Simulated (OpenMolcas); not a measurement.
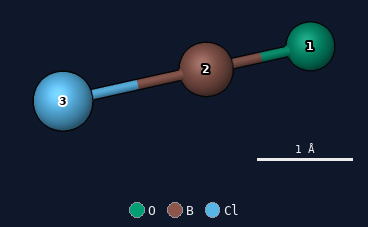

*The structure as given in the input (ball-and-stick view, seen at a tilt; atoms are numbered from 1 in the order of the input).*

Bond lengths as drawn: B–Cl 1.64 Å and B–O 1.19 Å.

## Property calculation, with input and output: BClO (part 1 of 2)

BClO (boron chloride oxide), computed with BPBE/def2-TZVPP, RKS (OpenMolcas 26.06).

The geometry comes from this level: GFN2-xTB.

### Log
```
--- Start Module: gateway ---

                                              &GATEWAY

                       available to each process: 1.9 GB of memory, 1 thread

++    Symmetry information:
      ---------------------

                    Character Table for C1

                             E
                    a        1  x, y, xy, Rz, z, xz, Ry, yz, Rx, I
--

++    Basis set information:
      ----------------------

      Basis set label: O.DEF2-TZVPP.........

      Electronic valence basis set:
      ------------------
      Associated Effective Charge   8.000000 au
      Associated Actual Charge      8.000000 au
      Nuclear Model: Point charge

      Shell  nPrim  nBasis  Cartesian Spherical Contaminant
         s      11       5        X
         p       6       3        X
         d       2       2                 X
         f       1       1                 X

      Basis set label: B.DEF2-TZVPP.........

      Electronic valence basis set:
      ------------------
      Associated Effective Charge   5.000000 au
      Associated Actual Charge      5.000000 au
      Nuclear Model: Point charge

      Shell  nPrim  nBasis  Cartesian Spherical Contaminant
         s      11       5        X
         p       6       3        X
         d       2       2                 X
         f       1       1                 X

      Basis set label: CL.DEF2-TZVPP.........

      Electronic valence basis set:
      ------------------
      Associated Effective Charge  17.000000 au
      Associated Actual Charge     17.000000 au
      Nuclear Model: Point charge

      Shell  nPrim  nBasis  Cartesian Spherical Contaminant
         s      14       5        X
         p       9       5        X
         d       3       3                 X
         f       1       1                 X
--

++    Molecular structure info:
      -------------------------

                    ************************************************
                    **** Cartesian Coordinates / bohr, angstrom ****
                    ************************************************

     Center  Label                x              y              z                     x              y              z
        1      O1               1.926689       1.145552       1.184839              1.019560       0.606200       0.626990
        2      B2               0.213690       0.125894       0.131279              0.113080       0.066620       0.069470
        3      CL3             -2.140379      -1.271427      -1.316119             -1.132640      -0.672810      -0.696460

                    ***************************************
                    *    InterNuclear Distances / bohr    *
                    ***************************************

               1 O1            2 B2            3 CL3
    1 O1       0.000000
    2 B2       2.254785        0.000000
    3 CL3      5.351413        3.096629        0.000000

                    *******************************************
                    *    InterNuclear Distances / angstrom    *
                    *******************************************

               1 O1            2 B2            3 CL3
    1 O1       0.000000
    2 B2       1.193181        0.000000
    3 CL3      2.831846        1.638665        0.000000
--

            Nuclear Potential Energy             70.60310213 au

--- Stop Module: gateway /rc=_RC_ALL_IS_WELL_ ---

--- Start Module: seward ---

                                              &SEWARD

                       available to each process: 1.9 GB of memory, 1 thread

               SEWARD will generate:
                  Multipole Moment integrals up to order  2
                  Kinetic Energy integrals
                  Nuclear Attraction integrals (point charge)
                  One-Electron Hamiltonian integrals
                  Velocity integrals
                  Orbital angular momentum around ( -0.6725  -0.3994  -0.4135 )
                  Velocity quadrupole around ( -0.6725  -0.3994  -0.4135 )
                  RI decomposed two-electron repulsion integrals stored Cholesky style
                   - aCD auxiliary basis
                   - CD Threshold:   1.00E-05

                   Integrals are discarded if absolute value <: 1.00E-14
                   Integral cutoff threshold is set to       <: 1.00E-16

            Nuclear Potential Energy             70.60310213 au

      Basis set specifications :
      Symmetry species         a
      Basis functions          104

--- Stop Module: seward /rc=_RC_ALL_IS_WELL_ ---
--- Module seward spent 1 second ---

--- Start Module: scf ---

                                                &SCF

                       available to each process: 1.9 GB of memory, 1 thread

++    Input section:
      --------------

      Header of the integral files:

      Cartesian coordinates in angstrom:
      -----------------------------------------------------
      No.  Label        X            Y            Z
      -----------------------------------------------------
       1   O1         1.01956000   0.60620000   0.62699000
       2   B2         0.11308000   0.06662000   0.06947000
       3   CL3       -1.13264000  -0.67281000  -0.69646000
      -----------------------------------------------------
      Nuclear repulsion energy =   70.60310213
--

++    Orbital specifications:
      -----------------------

      Symmetry species               1
                                     a
      Frozen orbitals                0
      Occupied orbitals             15
      Secondary orbitals            89
      Deleted orbitals               0
      Total number of orbitals     104
      Number of basis functions    104
--

      Molecular charge                           0.000

      Numerical integration parameters
      --------------------------------
      Radial quadrature type:                         MHL
      Size of radial grid:                            75
      Lebedev angular grid:                           29
      Angular grid pruned with the crowding factor:  3.00E+00
                                 and fading factor:  6.00E+00
      Screening threshold for integral computation:   1.00E-11
      Radial quadrature accuracy:                     1.00E-25
      Maximum batch size:                             128
      AO values are stored on disk
      The same grid will be used for all iterations.

      DFT functional specifications
      -----------------------------
      Using Libxc version: 6.2.2
      Please cite the following reference:
      S. Lehtola, C. Steigemann, M. J.T. Oliveira, and M. A.L. Marques.,  SoftwareX 7, 1–5 (2018) doi:10.1016/j.softx.2017.11.002

      * Becke 88
        - A. D. Becke.,  Phys. Rev. A 38, 3098 (1988) doi:10.1103/PhysRevA.38.3098
      * Perdew, Burke & Ernzerhof
        - J. P. Perdew, K. Burke, and M. Ernzerhof.,  Phys. Rev. Lett. 77, 3865 (1996) doi:10.1103/PhysRevLett.77.3865
        - J. P. Perdew, K. Burke, and M. Ernzerhof.,  Phys. Rev. Lett. 78, 1396 (1997) doi:10.1103/PhysRevLett.78.1396

++    Optimization specifications:
      ----------------------------

      SCF Algorithm: LK-RI/DF
      LK screening threshold:                     4.50E-02
      Local-Exchange (LK) algorithm.
       - the density matrix is decomposed
      D(i)-D(i-1) density differences are used
      Number of density matrices in core                 5
      Maximum number of NDDO SCF iterations             50
      Maximum number of HF SCF iterations               50
      Threshold for SCF energy change             1.00E-09
      Threshold for density matrix                1.00E-04
      Threshold for Fock matrix                   1.50E-04
      Threshold for linear dependence             1.00E-09
      Threshold at which DIIS is turned on        1.50E-01
      Maximum depth in the DIIS procedure                5
      Maximum depth in the BFGS Hessian update          30
      Threshold at which QNR/C2DIIS is turned on  7.50E-02
      Threshold for Norm(delta) (QNR/C2DIIS)      1.00E-03
      All orbitals punched on: SCFORB
--

      Input vectors read from INPORB
      Orbital file label: *Guess orbitals

++ Convergence information
                                   BPBE       iterations: Energy and convergence statistics

Iter     Tot. BPBE       One-elec.       Two-elec.     Energy      Max Dij or  Max Fij      DNorm      TNorm      AccCon     Time
         Energy          Energy          Energy        Change      Delta Norm                                                in Sec.
   1  -559.868766233  -949.465161785   318.993293425   0.00E+00    8.81E-01*   3.02E-01*    6.16E+00   1.96E+02   None         0.
   2  -556.872051160  -954.217057366   326.741904080   3.00E+00*   2.77E-01*   1.24E-01*    4.33E+00   1.99E+02   EDIIS        0.
   3  -560.173776201  -954.312004944   323.535126617  -3.30E+00*   3.13E-01*   6.58E-02*    1.85E+00   1.98E+02   EDIIS        0.
   4  -560.179364240  -953.395932884   322.613466517  -5.59E-03*   5.84E-02*   4.34E-02*    8.65E-01   1.97E+02   EDIIS        0.
   5  -560.303977294  -951.504898439   320.597819018  -1.25E-01*   6.12E-02*   1.55E-02*    3.88E-01   1.97E+02   c2DIIS       0.
   6  -560.306609156  -953.559621827   322.649910544  -2.63E-03*   1.65E-01*   2.50E-02*    3.67E-01   1.98E+02   QNRc2DIIS    0.
   7  -560.278603009  -951.850147210   320.968442074   2.80E-02*   1.19E-01*   7.22E-02*    4.95E-01   1.97E+02   QNRc2DIIS    0.
   8  -560.311855845  -952.584908157   321.669950186  -3.33E-02*   3.35E-02*   1.94E-02*    3.05E-01   1.97E+02   QNRc2DIIS    0.
   9  -560.315122016  -952.645244591   321.727020449  -3.27E-03*   4.44E-03*   2.04E-03*    9.49E-02   1.97E+02   QNRc2DIIS    0.
  10  -560.315182573  -952.777637105   321.859352406  -6.06E-05*   7.75E-04    6.75E-04*    1.94E-02   1.97E+02   QNRc2DIIS    0.
  11  -560.315185910  -952.771944416   321.853656380  -3.34E-06*   1.58E-03*   4.61E-04*    3.16E-03   1.97E+02   QNRc2DIIS    0.
  12  -560.315188416  -952.766060123   321.847769581  -2.51E-06*   1.39E-04    5.47E-05     7.95E-03   1.97E+02   QNRc2DIIS    0.
  13  -560.315188463  -952.766968610   321.848678021  -4.76E-08*   7.36E-06    4.06E-06     7.53E-04   1.97E+02   QNRc2DIIS    0.
  14  -560.315188463  -952.766999789   321.848709199  -1.17E-10    1.53E-06    8.30E-07     3.55E-05   1.97E+02   QNRc2DIIS    0.

       Convergence after  14 Iterations
--

 *****************************************************************************************************************************
 *                                             SCF/KS-DFT Program, Final results                                             *
 *                                                       Final Results                                                       *
 *****************************************************************************************************************************

::    Total KS-DFT energy                            -560.3151884634
      One-electron energy                            -952.7669997891
      Two-electron energy                             321.8487091994
      Nuclear repulsion energy                         70.6031021264
      Kinetic energy (interpolated)                   559.4938019790
      Virial theorem                                    1.0014680886
      Total spin, S(S+1)                                0.0000000000
      Total spin, S                                     0.0000000000
      Max non-diagonal density matrix element           0.0000009452
      Max non-diagonal Fock matrix element              0.0000003339

      No orbitals printed

++    Molecular charges:
      ------------------

      Mulliken charges per centre
      ---------------------------

                O1      B2      CL3
      Total    8.1262  4.8727 17.0011

      N-E     -0.1262  0.1273 -0.0011

      Total electronic charge=   30.000000

      Total            charge=   -0.000000
--

++    Molecular properties:
      ---------------------

      Charge (e):
                      =   -0.0000
      Dipole Moment (debye):
      Origin of the operator (angstrom)=   -0.3559   -0.2113   -0.2188
                   X= -2.0687E+00               Y= -1.2312E+00               Z= -1.2723E+00           Total=  2.7229E+00
      Quadrupole Moment (debye*angstrom):
      Origin of the operator (angstrom)=   -0.3559   -0.2113   -0.2188
                  XX= -2.5066E+01              XY= -1.7534E+00              XZ= -1.8125E+00              YY= -2.3162E+01
                  YZ= -1.0784E+00              ZZ= -2.3234E+01
      In traceless form (debye*angstrom)
                  XX= -1.8682E+00              XY= -2.6301E+00              XZ= -2.7188E+00              YY=  9.8776E-01
                  YZ= -1.6175E+00              ZZ=  8.8047E-01
--

--- Stop Module: scf /rc=_RC_ALL_IS_WELL_ ---
--- Module scf spent 3 seconds ---

--- Start Module: localisation ---

                                           &LOCALISATION

                       available to each process: 1.9 GB of memory, 1 thread

 Header from vector file:

* RKS-DFT orbitals / BPBE

 Pipek-Mezey localisation
 Convergence threshold:   1.0000E-06 (functional)
 Convergence threshold:   1.0000E-02 (gradient)
 Screening threshold  :   1.0000E-10 (orbital rotations)
 Frozen orbitals      :      0
 Orbitals to localise :     15

 CPU  time for localisation procedure:      0.00 seconds

++    Molecular orbitals:
      -------------------

      Title: Final localised MO's

      Molecular orbitals for symmetry species 1: a

      Basis set list:
        1 O1     1s                 22 O1     *d1+               43 B2     2pz                64 CL3    2s                 85 CL3    *d2-
        2 O1     2s                 23 O1     *d2+               44 B2     *pz                65 CL3    3s                 86 CL3    *d1-
        3 O1     *s                 24 O1     *d2+               45 B2     *pz                66 CL3    *s                 87 CL3    *d1-
        4 O1     *s                 25 O1     *f3-               46 B2     *d2-               67 CL3    *s                 88 CL3    *d1-
        5 O1     *s                 26 O1     *f2-               47 B2     *d2-               68 CL3    2px                89 CL3    *d0
        6 O1     2px                27 O1     *f1-               48 B2     *d1-               69 CL3    3px                90 CL3    *d0
        7 O1     *px                28 O1     *f0                49 B2     *d1-               70 CL3    *px                91 CL3    *d0
        8 O1     *px                29 O1     *f1+               50 B2     *d0                71 CL3    *px                92 CL3    *d1+
        9 O1     2py                30 O1     *f2+               51 B2     *d0                72 CL3    *px                93 CL3    *d1+
       10 O1     *py                31 O1     *f3+               52 B2     *d1+               73 CL3    2py                94 CL3    *d1+
       11 O1     *py                32 B2     1s                 53 B2     *d1+               74 CL3    3py                95 CL3    *d2+
       12 O1     2pz                33 B2     2s                 54 B2     *d2+               75 CL3    *py                96 CL3    *d2+
       13 O1     *pz                34 B2     *s                 55 B2     *d2+               76 CL3    *py                97 CL3    *d2+
       14 O1     *pz                35 B2     *s                 56 B2     *f3-               77 CL3    *py                98 CL3    *f3-
       15 O1     *d2-               36 B2     *s                 57 B2     *f2-               78 CL3    2pz                99 CL3    *f2-
       16 O1     *d2-               37 B2     2px                58 B2     *f1-               79 CL3    3pz               100 CL3    *f1-
       17 O1     *d1-               38 B2     *px                59 B2     *f0                80 CL3    *pz               101 CL3    *f0
       18 O1     *d1-               39 B2     *px                60 B2     *f1+               81 CL3    *pz               102 CL3    *f1+
       19 O1     *d0                40 B2     2py                61 B2     *f2+               82 CL3    *pz               103 CL3    *f2+
       20 O1     *d0                41 B2     *py                62 B2     *f3+               83 CL3    *d2-              104 CL3    *f3+
       21 O1     *d1+               42 B2     *py                63 CL3    1s                 84 CL3    *d2-

  Index Energy  Occupation Coefficients ...

    1    0.0000    2.0000         63 CL3    1s     ( 1.038),

    2    0.0000    2.0000          1 O1     1s     (-0.447),     2 O1     2s     (-0.678),

    3    0.0000    2.0000         66 CL3    *s     (-0.477),    67 CL3    *s     (-0.323),    68 CL3    2px    ( 0.267),

    4    0.0000    2.0000         65 CL3    3s     (-0.914),

    5    0.0000    2.0000         68 CL3    2px    ( 0.342),    78 CL3    2pz    (-0.624),

    6    0.0000    2.0000         73 CL3    2py    (-0.634),

    7    0.0000    2.0000         32 B2     1s     ( 0.500),    33 B2     2s     ( 0.589),

    8    0.0000    2.0000          3 O1     *s     ( 0.194),     6 O1     2px    (-0.265),     7 O1     *px    (-0.159),     9 O1     2py    (-0.158),
                                  12 O1     2pz    (-0.163),    34 B2     *s     ( 0.274),    35 B2     *s     ( 0.200),    37 B2     2px    ( 0.199),

    9    0.0000    2.0000         65 CL3    3s     (-0.262),    66 CL3    *s     ( 0.417),    67 CL3    *s     ( 0.255),    68 CL3    2px    ( 0.464),
                                  73 CL3    2py    ( 0.275),    78 CL3    2pz    ( 0.286),

   10    0.0000    2.0000         34 B2     *s     (-0.221),    37 B2     2px    ( 0.165),    66 CL3    *s     (-0.216),    70 CL3    *px    (-0.153),
                                  71 CL3    *px    (-0.300),    76 CL3    *py    (-0.178),    81 CL3    *pz    (-0.185),

   11    0.0000    2.0000         76 CL3    *py    ( 0.298),    81 CL3    *pz    (-0.439),    82 CL3    *pz    (-0.245),

   12    0.0000    2.0000         71 CL3    *px    (-0.338),    76 CL3    *py    ( 0.378),    77 CL3    *py    ( 0.211),

   13    0.0000    2.0000          3 O1     *s     ( 0.314),     4 O1     *s     ( 0.428),     5 O1     *s     ( 0.303),
```

The OpenMolcas run behind this (3 atoms in its input) took 6.3 s of wall time on one thread of Arm Neoverse V1. Launch command: `pymolcas run.input > run.log`. The host was shared, so the time is rough.
